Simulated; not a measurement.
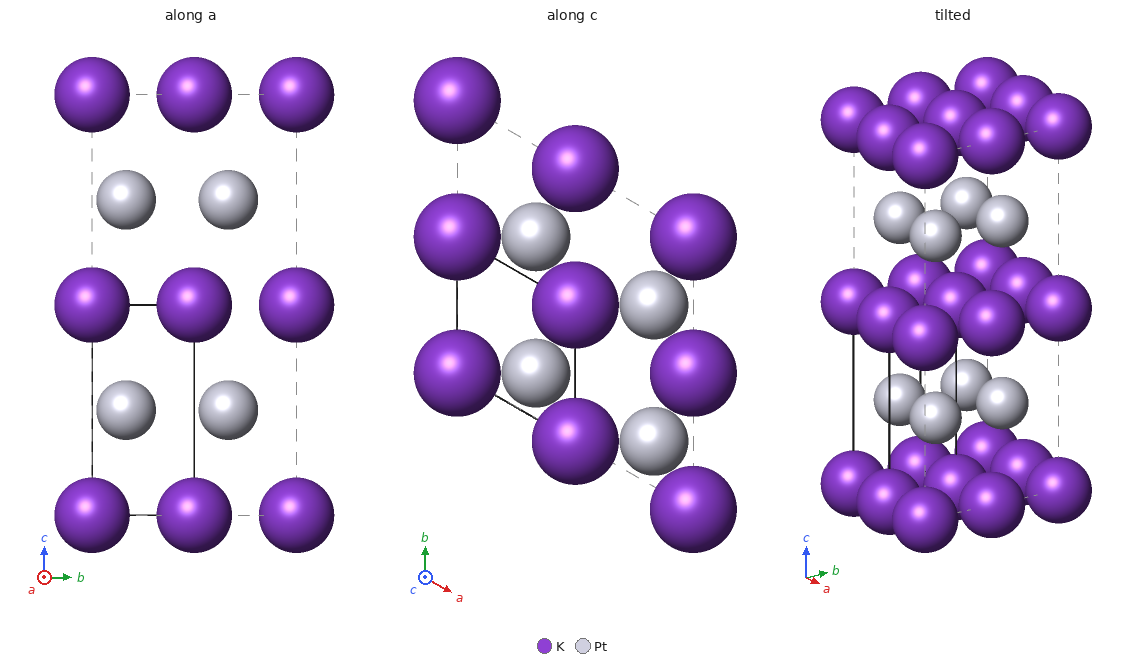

Spheres-only representation of a periodic structure, projected along the a axis, along the c axis and slightly off an axis. A 2×2×2 array of cells is drawn; the conventional unit cell has the solid edges. Cell: a = 3.001 Å, b = 3.001 Å, c = 5.346 Å, α = 90.00°, β = 90.00°, γ = 120.00°.

Explain the picture.

- The stoichiometry is KPt.
- Space group P-6m2 (No. 187), lattice primitive hexagonal.
- Cell content 1 K, 1 Pt; Z = 1.
- The coordination shell of K holds six K and six Pt in a distorted anticuboctahedral arrangement (about 3.0 Å to K, 3.2 Å to Pt). Pt is coordinated by six K and six Pt in a distorted anticuboctahedral arrangement (about 3.2 Å to K, 3.0 Å to Pt).

The cell started as a structure listed in the Materials Project. Earlier steps of the study may have refined or changed the cell and positions. It went into a calculation with the program.

At this level of theory the cell isn't at rest (stretched, at -5 GPa), so its distances can differ from those at equilibrium, the more so the softer the solid.

The run behind this (2 atoms in its input) took 75 s of wall time on one thread of Arm Neoverse V1, with a peak memory of 0.51 GiB. The command was `dft run input.yaml --threads 1 --pin off --max-ram 3072MiB --backend cpu --events-out ev --progress --plain --runs-dir out`. The host was shared, and the program was a development build.
